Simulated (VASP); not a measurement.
# Structure of OsSb₂

OsSb₂ (space group Pnnm, No. 58), a = 5.909 Å, b = 6.632 Å and c = 3.159 Å. The picture shows the structure after relaxing cell and atoms with PBEsol with D3(BJ) dispersion in VASP.

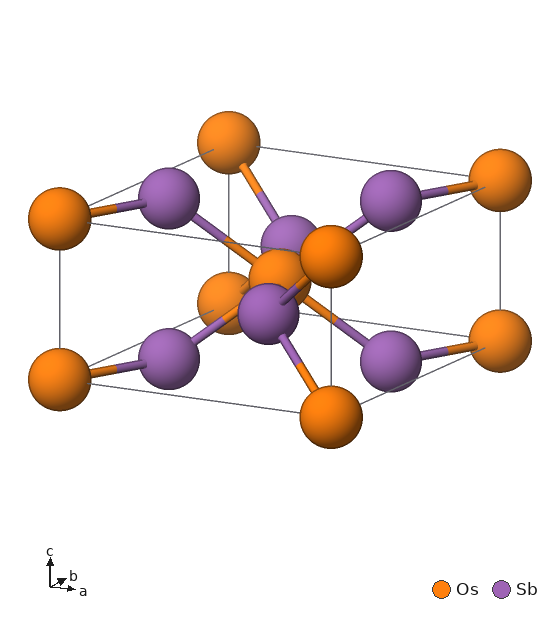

The picture shows more atoms than one cell owns: a corner is shared by eight cells, an edge by four and a face by two. That gives:

| element | place | drawn | share of each | atoms |
| --- | --- | --- | --- | --- |
| Os | at a corner | 8 | 1/8 | 1 |
| Os | inside | 1 | 1 | 1 |
| Sb | on a face | 4 | 1/2 | 2 |
| Sb | inside | 2 | 1 | 2 |

So the cell holds 2 Os and 4 Sb, which is two formula units of OsSb₂.

Its volume is 123.77 Å³ and the atoms in it weigh 867.50 u, so the density is 867.50 × 1.6605 / 123.77 = 11.64 g/cm³.

Cost of the run (VASP, cell relaxation, PBEsol+D3(BJ), Sb2Os, 6 atoms, k-mesh 4×4×7, cutoff 520 eV): 1.9 min of wall time on 2 MPI ranks of Intel Xeon 6975P-C (Granite Rapids), shared host.
